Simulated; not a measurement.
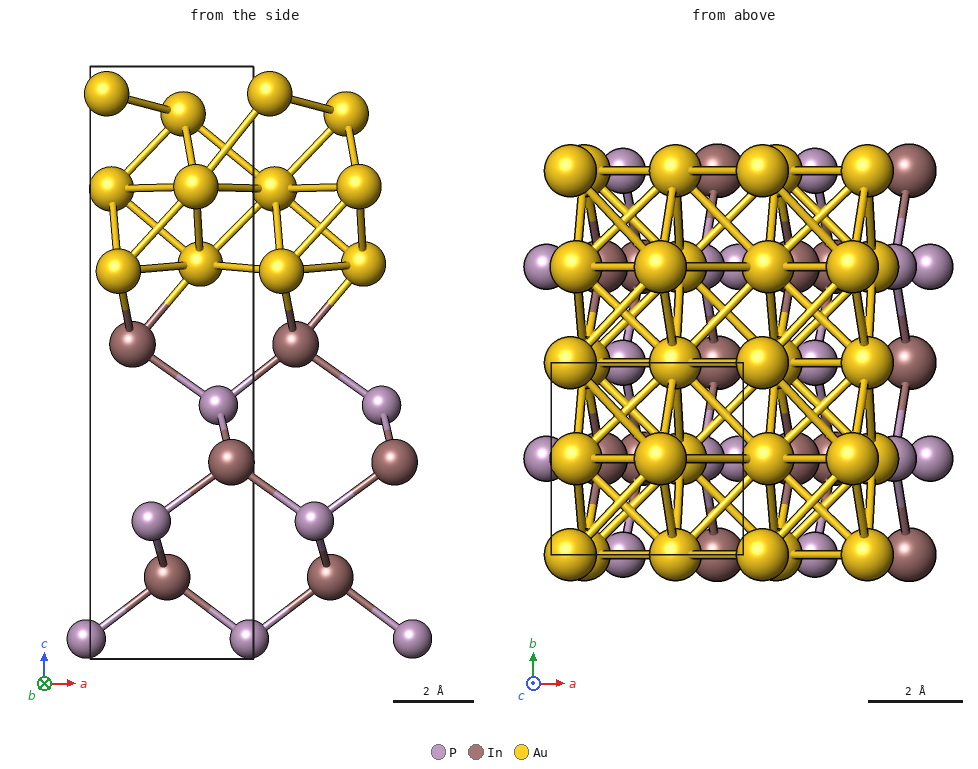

A ball-and-stick picture of a periodic stack of two materials, seen from the side and from above; the box is the simulation cell in a reduced setting, and 2×2 cells are drawn in the plane (a layer on the cell's face shows at both ends).

Question: What is joined to what, and on which faces?

Answer: InP (1 0 0) (F-43m, 6 atoms) and Au (1 0 0) (Fm-3m, 6 atoms).

Question: Give the in-plane cell and the period of the stack.

Answer: The in-plane vectors are 4.12 and 4.12 Å long, those of InP, to which Au is strained; the stack repeats after 15.0 Å.

The atoms and the stacking vector were relaxed with DFT LDA, scalar-relativistic, plane waves, PAW, the in-plane cell held. The two parents, named as they started, are listed structures, not always the stable forms, and thin layers can change their stacking on relaxation.

Run time: the LDA cell relaxation behind this (12 atoms in its input) took 15 min (wall time) on 4 threads of AMD EPYC 7R43 (Zen 3), with a peak memory of 1.5 GiB. The host was shared, so the time is rough. The program was a development build.
